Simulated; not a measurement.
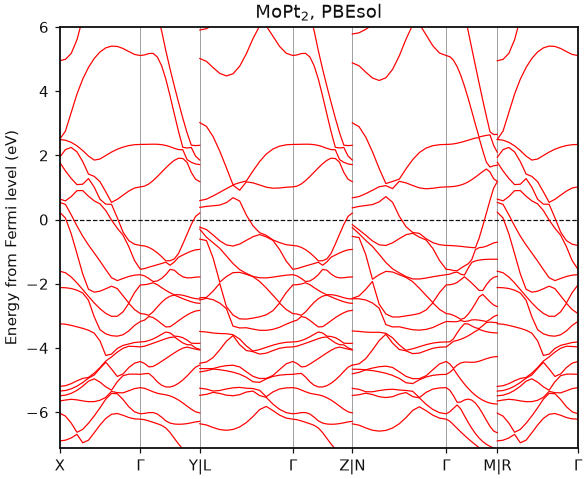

Band structure. Energies are counted from the Fermi level.

Calculation on MoPt₂, space group C2/m, 3 atoms in the primitive cell; a = 4.76 Å, b = 4.76 Å, c = 4.77 Å, α = 146.47°, β = 131.47°, γ = 60.05°.

Level of theory: PBEsol, built-in PAW, no spin polarisation, no spin-orbit coupling, 10×10×10 k mesh, 420 eV cutoff, Fermi-Dirac smearing of 0.05 eV.

### Metal, semiconductor or insulator?

A metal: 4 bands cross the Fermi level along this path.

### Which levels at Γ lie nearest to the Fermi level?

At Γ the nearest levels lie 0.81 eV below and 1.02 eV above the Fermi level.

Spin-orbit coupling is left out, which matters for Pt. The PAW data sets were made with another functional. The k mesh is thin for a metal, so its Fermi level is uncertain by some hundredths of an eV. The cell is under a strain of +1 % (shear). The cell is at 11 GPa in this functional. In reduced coordinates of the cell that was run, X is (−0.5, 0, 0.5), Y is (0.5, 0, 0), L is (0, 0, 0.5), Z is (0, 0.5, −0.5), N is (−0.5, 0.5, 0), M is (0.5, 0.5, −0.5) and R is (0, 0.5, 0).

Run time: the PBEsol band structure behind this (3 atoms in its input) needed 12 s of wall time on 2 threads of AMD EPYC 7R43 (Zen 3), with a peak memory of 0.59 GiB. The command was `dft run input.yaml --threads 2 --pin off --max-ram 5632MiB --backend cpu --events-out ev --progress --plain --runs-dir out`. The host was shared, and the program was a development build.
